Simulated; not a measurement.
# Zone-centre vibrations of CaC₂

CaC₂, trigonal, space group R3̄m (No. 166), a = 3.820 Å and c = 11.686 Å. Zone-centre modes computed with PBEsol by linear response (a plane-wave cutoff of 1007 eV and 6 × 6 × 6 k-points). Each line is drawn with a width of 8 cm⁻¹, chosen for the plot; the lines are those of transverse modes, and the longitudinal ones of polar modes lie higher.

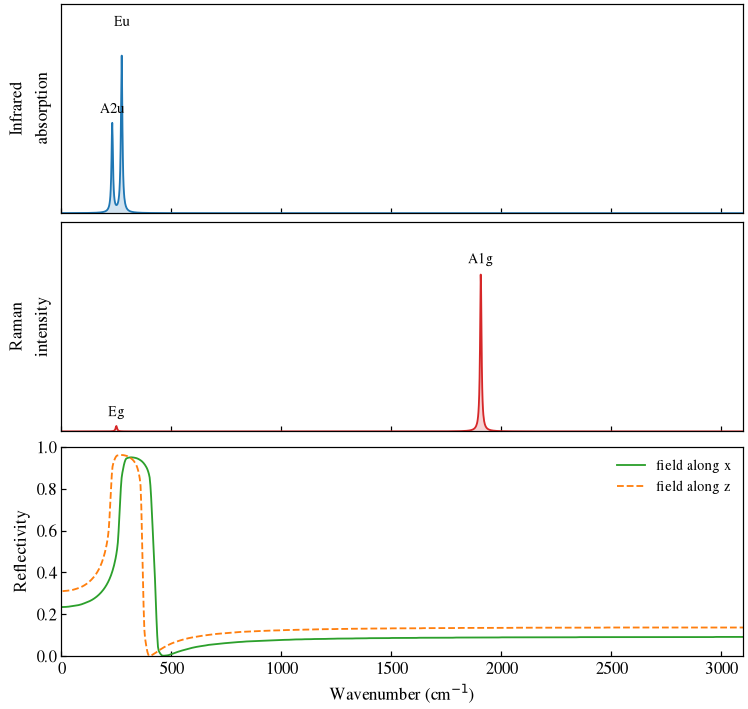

The primitive cell has three atoms, so there are 6 optical modes at the zone centre; they fall on four frequencies. The strongest infrared line is the Eu one at 273.7 cm⁻¹. The strongest Raman line is the A1g one at 1906.3 cm⁻¹. No mode appears in both spectra, as must be in a crystal with inversion symmetry. With the field along x more than 80 % of the light is reflected from about 270 to 405 cm⁻¹: the reststrahlen band. The reflectivity treats each mode as an oscillator whose damping is assumed to be 2 % of its frequency.

```
frequency (cm⁻¹)  modes  symmetry  infrared (strongest = 100)  Raman (strongest = 100)
           230.8      1       A2u                          56                        0
           249.5      2        Eg                           0                      3.4
           273.7      2        Eu                         100                        0
          1906.3      1       A1g                           0                      100
```

The structure is taken as given: this run doesn't tell whether it is the form that the compound takes at room conditions.

Cost of the run (DFPT phonons and Raman tensors, PBEsol, CaC2, 3 atoms, k-mesh 6×6×6, cutoff 1006.8 eV): 63 s of wall time on 4 threads of Intel Xeon 6975P-C (Granite Rapids), shared host.
